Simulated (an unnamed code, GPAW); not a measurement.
# MoS2: second-harmonic generation and kin

How strongly does MoS2 double the frequency of light? The cell is first relaxed with the unnamed code.

Calculated with GPAW 26.7.0; DFT, PBE, plane-wave PAW (GPAW data sets), scalar-relativistic, independent-particle second-harmonic generation.

### 1. The structure

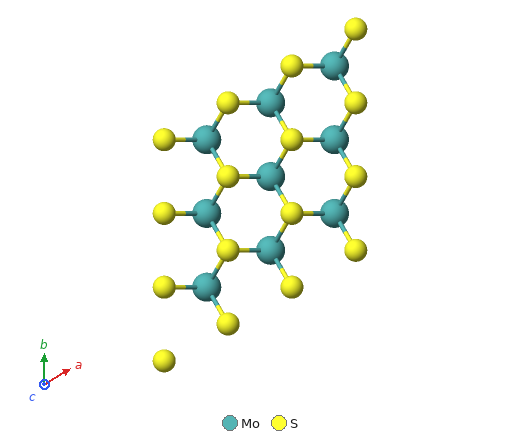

The cell as given, from above (molybdenum teal, sulfur yellow). 3×3×1 cells are drawn. Bonds to atoms that aren't drawn are left out. Some periodic images of atoms are drawn too.

The cell holds 3 atoms: 1 Mo and 2 S. Its edges and angles: a = 3.160 Å, b = 3.160 Å, c = 29.962 Å, α = 90.0°, β = 90.0°, γ = 60.0°. It derives from MoS2. One layer cut from layered MoS2. Vacuum lies along c. The height across the vacuum is the one that the program set for its solve, not the one typed.

### 2. Relaxation

The structure was built or cut out here, so it is relaxed before any spectrum is computed.

This step: DFT, PBE, plane-wave PAW, default files, scalar-relativistic, relaxation (unnamed code).

The input, input.yaml:

```yaml
crystal:
  lattice:
    - [3.1600000023, 0.0, 0.0]
    - [1.5800000012, 2.736640278, 0.0]
    - [0.0, 0.0, 19.08115]
  atoms:
    - { symbol: Mo, position: [0.6666666667, 0.6666666667, 0.50016115] }
    - { symbol: S, position: [0.0, 0.0, 0.41926194] }
    - { symbol: S, position: [0.0, 0.0, 0.58073806] }
  periodic: [true, true, false]
kpoints:
  mp_grid: { grid: [8, 8, 1] }
scf:
  occupations: { method: fermi_dirac, width: 0.05 }
hamiltonian:
  xc: pbe
output:
  forces: true
  stress: true
relax:
  f_tol: 0.02
  max_steps: 50
  cell: {}
```

On the command line:

```
> dft run input.yaml --threads 1 --pin off --max-ram 4096MiB --backend cpu --events-out ev --progress --plain --runs-dir out
```

Numbers of over 12 decimals in the logs are rounded to 6 here.

The program printed:

```text
[...]
cell:  # Å, volume = 263.1807 Å³
    - [3.184741, -2.9093502967252652e-11, 0]
    - [1.592371, 2.758067, 0]
    - [0, 0, 29.962300134276]
  atoms:
    - { symbol: Mo, position: [0.666667, 0.666667, 0.318453] }
    - { symbol: S, position: [-9.251858538650677e-17, -1.4391779949442987e-17, 0.266297] }
    - { symbol: S, position: [-9.251858538650677e-17, -1.4391779949442987e-17, 0.370610] }
[key lines of the parts left out:]
SCF converged after 8 iterations
Free energy (F): -6762.815806 eV
Fermi energy:    -5.056780 eV
P = ½ c Tr σ = -0.0056 N/m
```

The job ended after 22 s (1 thread of Arm Neoverse V1, shared host; peak memory 0.4 GiB).

With the open boundary the program solves in a cell lengthened to 30.0 Å along the normal; volumes below are of that cell.

The steps of the relaxation:

```tsv
step	energy less that of the first step (eV)	largest force component (eV/Å)	volume (Å³)
1	0.0000	0.6409	259.11
2	-0.0215	0.1581	261.96
3	-0.0231	0.0136	263.81
4	-0.0233	0.0010	263.18
5*	-0.0234	0.0011	263.18
```

Relaxation steps marked * repeat the geometry before them on a plane-wave basis chosen anew for their cell, so energy and pressure can jump there.

The run keeps the 6 symmetry operations that it works with, so distortions that break them were not tested.

```tsv
cell as run	before	after	change
a (Å)	3.160	3.185	+0.8 %
b (Å)	3.160	3.185	+0.8 %
```

The atoms that moved most (Å, along periodic axes as changes of fractional coordinates times the final cell, across vacuum about the mean position):

```tsv
atom	dx	dy	dz	length
S3	0.000	0.000	0.023	0.023
S2	0.000	0.000	-0.021	0.021
```

Final coordinates:

```cif
data_structure
_symmetry_space_group_name_H-M 'P 1'
_symmetry_Int_Tables_number 1
_cell_length_a 3.1847
_cell_length_b 3.1847
_cell_length_c 29.9623
_cell_angle_alpha 90.000
_cell_angle_beta 90.000
_cell_angle_gamma 60.000
_cell_volume 263.18
loop_
_atom_site_label
_atom_site_type_symbol
_atom_site_fract_x
_atom_site_fract_y
_atom_site_fract_z
_atom_site_occupancy
Mo1 Mo 0.66667 0.66667 0.31845 1
S2 S 0.00000 0.00000 0.26630 1
S3 S 0.00000 0.00000 0.37061 1
```

The relaxation ends with a largest force component of 0.0011 eV/Å.

### 3. Ground state

The self-consistent density comes first; it also tells whether there is a gap, which decides the occupations and the need for a Drude term.

This step: DFT, PBE, plane-wave PAW (GPAW data sets), scalar-relativistic, ground state (GPAW 26.7.0).

The cell differs from the one that the last finished run ended in (c 29.962 → 19.081 Å).

The input, gs.py:

```python
from ase import Atoms
from ase.dft.bandgap import bandgap
from gpaw import GPAW, PW, FermiDirac

atoms = Atoms(['Mo', 'S', 'S'],
              cell=[[3.184741267910, -0.000000000029, 0.000000000000],
                    [1.592370633980, 2.758066842477, 0.000000000000],
                    [0.000000000000, 0.000000000000, 19.081150000000]],
              scaled_positions=[[0.666666666667, 0.666666666667, 0.500000000000],
                                [1.000000000000, 1.000000000000, 0.418101052800],
                                [1.000000000000, 1.000000000000, 0.581898947200]],
              pbc=[True, True, False])
atoms.calc = GPAW(mode=PW(500), xc='PBE', kpts={'size': (8, 8, 1), 'gamma': True},
                  occupations=FermiDirac(0.05), maxiter=150, txt='gs.txt')
print('energy (eV)', atoms.get_potential_energy())
print('Fermi level (eV)', atoms.calc.get_fermi_level())
print('valence electrons', atoms.calc.get_number_of_electrons())
print('gap (eV)', bandgap(atoms.calc, output=None)[0])
print('direct gap (eV)', bandgap(atoms.calc, direct=True, output=None)[0])
atoms.calc.write('gs.gpw')
```

On the command line:

```
> OMP_NUM_THREADS=1 python gs.py
```

The program printed:

```text
__  _  _
 | _ |_)|_||  |
 |__||  | ||/\| - 26.7.0

Versions:
  Python: 3.12.14
  ASE:    3.29.0
  Numpy:  2.5.5
  Scipy:  1.18.1
  Libxc:  7.0.0

Input parameters:
  mode=PW(ecut=500.0),
  kpts=MonkhorstPack(size=(8, 8, 1), gamma=True),
  maxiter=150,
  occupations=Occupations(name='fermi-dirac', width=0.05, fixmagmom=False),
  xc=XC(name='PBE')

Diagonalizing LCAO Hamiltonian
Converting LCAO to pw mode

            S

[...]
|         18 |         4.005 |     0.000 |
|         19 |         4.521 |     0.000 |

Gap: 1.815 eV
Transition (v -> c):
  (s=0, k=0, n=12, [0.00, 0.00, 0.00]) -> (s=0, k=4, n=13, [0.38, -0.25, 0.00])
Direct/indirect transitions are different
Direct gap: 1.962 eV
Transition at: (s=0, k=4, n=12, [0.38, -0.25, 0.00])
vacuum-level: 4.303  # V

--- standard output ---
energy (eV) -22.112055
Fermi level (eV) -0.769359
valence electrons 26.0
gap (eV) 1.815069
direct gap (eV) 1.961971
[key lines of the parts left out:]
Converged in 11 steps
Free energy:     -22.112055
dipole moment: (-7.328425, 19.385150, 0.000005)  # |e|*Ang
```

Numbers from this step:

```
energy                 : -22.11 eV
Fermi energy           : -0.7694 eV
gap on the k-mesh      : 1.815 eV
direct gap on the mesh : 1.962 eV
electrons              : 26
```

There is a gap, 1.82 eV on this mesh (points off the mesh can give less).

### 4. Momentum matrix elements

Second-order sums need momentum matrix elements between all pairs of bands on a mesh that isn't folded by the point group.

This step: DFT, PBE, plane-wave PAW (GPAW data sets), scalar-relativistic, bands at fixed density, momentum matrix elements (GPAW 26.7.0).

The input, nlo.py:

```python
from ase.dft.bandgap import bandgap
from gpaw import GPAW, FermiDirac
from gpaw.nlopt.matrixel import make_nlodata

calc = GPAW('gs.gpw').fixed_density(kpts={'size': (18, 18, 1), 'gamma': True}, nbands=35, convergence={'bands': 29},
                                    occupations=FermiDirac(0.001), symmetry={'point_group': False, 'time_reversal': True}, txt='nlo.txt')
print('gap (eV)', bandgap(calc, output=None)[0])
print('direct gap (eV)', bandgap(calc, direct=True, output=None)[0])
print('top band over the Fermi level (eV)', min(calc.get_eigenvalues(kpt=k)[28] for k in range(len(calc.get_ibz_k_points()))) - calc.get_fermi_level())
calc.write('nlo.gpw', mode='all')
make_nlodata('nlo.gpw', ni=1, nf=29).write('mml.npz')
```

On the command line:

```
> OMP_NUM_THREADS=1 python nlo.py
```

The program printed:

```text
Diagonalizing LCAO Hamiltonian
Converting LCAO to pw mode
convergence criteria:
- Maximum integral of absolute [eigenst]ate change: 4e-08 eV^2 / valence electron
maximum number of iterations: 150

SCF iterations
|iter     |      energy | eigst |  dens |
|iter:   1||             | +2.71 |       |
|iter:   2||             | +1.31 |       |
|iter:   3||             | +0.44 |       |
[...]
|iter:  11||             | -6.07 |       |
|iter:  12||             | -6.79 |       |
|iter:  13||             | -7.42c|       |
SCF steps: 13
  __  _  _
 | _ |_)|_||  |
[...]
Python: 3.12.14
  ASE:    3.29.0
  Numpy:  2.5.5
  Scipy:  1.18.1
  Libxc:  7.0.0

Input parameters:
  mode=PW(ecut=500.0),
  convergence={'bands': 29},
  gpts=array([ 18,  18, 100]),
  kpts=MonkhorstPack(size=(18, 18, 1), gamma=True),
  maxiter=150,
  nbands=35,
  occupations=Occupations(name='fermi-dirac', width=0.001, fixmagmom=False),
  parallel={},
  symmetry=Symmetry(point_group=False),
  xc=XC(name='PBE')

--- standard output ---
gap (eV) 1.638586
direct gap (eV) 1.658210
top band over the Fermi level (eV) 11.193700
Calculating momentum matrix elements for spin channel 0.
```

Read-outs, printed or worked out from the files:

| Property | Result |
| --- | --- |
| direct gap on the mesh | 1.658 eV |

### 5. Second-harmonic generation

χ(2) couples two photons to one and vanishes in a crystal with a centre of inversion.

This step: DFT, PBE, plane-wave PAW (GPAW data sets), scalar-relativistic, independent-particle second-harmonic generation (GPAW 26.7.0).

The input, shg.py:

```python
import numpy as np
from gpaw.mpi import world
from gpaw.nlopt.basic import NLOData
from gpaw.nlopt.shg import get_shg

nlodata = NLOData.load('mml.npz', comm=world)
w = np.linspace(0.05, 6, 121)
for pol in ['xxy', 'xxz', 'zxx']:
    x = get_shg(nlodata, freqs=w, eta=0.05, pol=pol, eshift=0, gauge='lg', out_name=f'shg_{pol}.npy')
    np.savetxt(f'shg_{pol}.txt', np.c_[w, x[1].real * 1e12, x[1].imag * 1e12], fmt='%.5g', header='eV, Re and Im chi(2) in pm/V')
```

On the command line:

```
> OMP_NUM_THREADS=1 python shg.py
```

The program printed:

```text

--- standard output ---
Calculating SHG spectrum (in 1 cores).
Calculation in the lg gauge for element xxy.

Calculating SHG spectrum (in 1 cores).
Calculation in the lg gauge for element xxz.

Calculating SHG spectrum (in 1 cores).
Calculation in the lg gauge for element zxx.
```

Numbers from this step:

```
largest chi(2) component at low energy : 97.38 nm pm/V
largest chi(2) at a resonance          : 762.6 nm pm/V
```

|χ(2)(−2ω;ω,ω)| against pump photon energy; values in nm pm/V:

```tsv
pump photon energy (eV)	xxy	xxz	zxx
0.5	139	1.6e-4	1.2e-5
1.0	252	6.3e-4	2.0e-5
1.5	209	2.3e-4	7.2e-5
2.0	497	4.6e-5	2.5e-4
2.5	440	2.4e-5	8.1e-5
3.0	674	2.9e-5	6.0e-5
3.5	242	2.7e-5	1.2e-4
4.0	110	1.9e-5	1.7e-5
4.5	98.1	5.8e-5	2.9e-5
5.0	76.4	2.9e-5	4.5e-6
5.5	104	1.8e-6	2.5e-5
6.0	65.6	4.2e-5	1.3e-5
```

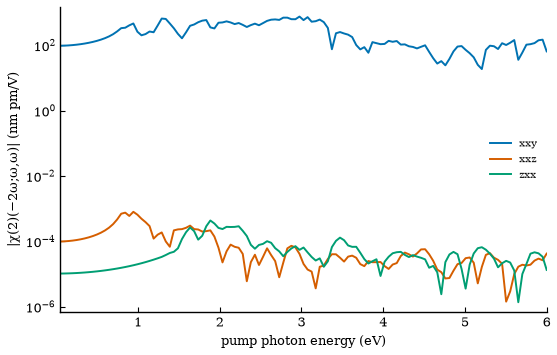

|χ(2)(−2ω;ω,ω)|, plotted against pump photon energy.

### 6. What came out

* largest chi(2) component at low energy (second-harmonic generation, xxy): 97.4 nm pm/V

The largest component at low energy is 97.4 nm pm/V; the highest resonance of the components run reaches 763 nm pm/V on the program's fine grid, a height that hangs on mesh and broadening. Heights and fine structure depend on the k-mesh and the broadening typed. These are independent-particle sums without local fields or excitons, and a gap that is too small makes χ(2) too large. The scripts print values over the cell's volume; the tables give them times the cell height, 1.91 nm. Besides steps told in other documents, this task had 1 run with a known fault of program or setting; those not told in a step above aren't shown.

[Machine, clock and banner lines and Python warnings are left out of the logs.]

[Logs are printed without paths, hosts, clocks, repeated set-up lines and the standing remarks that a program may print on its own settings, such as how far it seeks lower states.]

[Hosts, paths, dates, database ids (printed as entryN), source tags and the programs' standing remarks are cut or masked in the printed files.]
